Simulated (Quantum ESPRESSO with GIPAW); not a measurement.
# Parts of the ¹⁷O shielding in Al₂PH₃O₇

Al₂PH₃O₇ (space group C2/m, No. 12). Shieldings were computed by the GIPAW method with PBEsol in Quantum ESPRESSO, after the atoms had been relaxed with PBEsol-D3(BJ) in the given cell. The method adds up four parts: the currents of the core electrons, of the valence electrons as smooth waves, and two corrections for what these waves miss close to the nucleus, one diamagnetic and one paramagnetic.

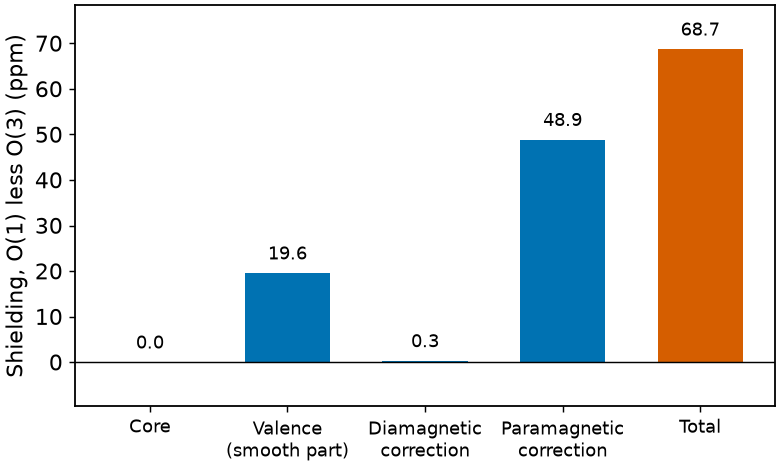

| site | neighbours | core | valence | diamagnetic corr. | paramagnetic corr. | shielding (ppm) |
| --- | --- | --- | --- | --- | --- | --- |
| O(3) | one P and one Al at 1.54 to 1.86 Å | 270.5 | 43.0 | 18.1 | −177.7 | 154.0 |
| O(5) | one P and one Al at 1.55 to 1.83 Å | 270.5 | 44.1 | 18.2 | −174.7 | 158.1 |
| O(4) | one P and one Al at 1.56 to 1.79 Å | 270.5 | 45.8 | 18.3 | −171.2 | 163.4 |
| O(2) | the oxygen of a hydroxyl group | 270.5 | 55.1 | 18.2 | −145.7 | 198.0 |
| O(1) | the oxygen of a hydroxyl group | 270.5 | 62.6 | 18.4 | −128.8 | 222.7 |

O(1) is shielded by 68.7 ppm more than O(3). Most of this, 48.9 ppm, comes from the paramagnetic correction. The core, though it shields strongly, is taken from the free atom and drops out of the difference. The paramagnetic part depends on how easily the field mixes filled with empty states around the atom, which is where neighbours and bonds tell.

Wall times in the study that this comes from, which may hold more runs than are used here (PBEsol, Al2PH3O7, 26 atoms, k-mesh 2×2×3, cutoff 55 Ry), all on 4 MPI ranks of Arm Neoverse V1, shared host:

| program | run | wall time |
| --- | --- | --- |
| Quantum ESPRESSO's pw.x | SCF | 4.3 min |
| Quantum ESPRESSO's gipaw.x | NMR shieldings | 24 min |

Each time is that of one step. Some steps read the files of earlier runs, which need not all be listed here.

[This study's Quantum ESPRESSO runs used a patched development version (8.0dev).]
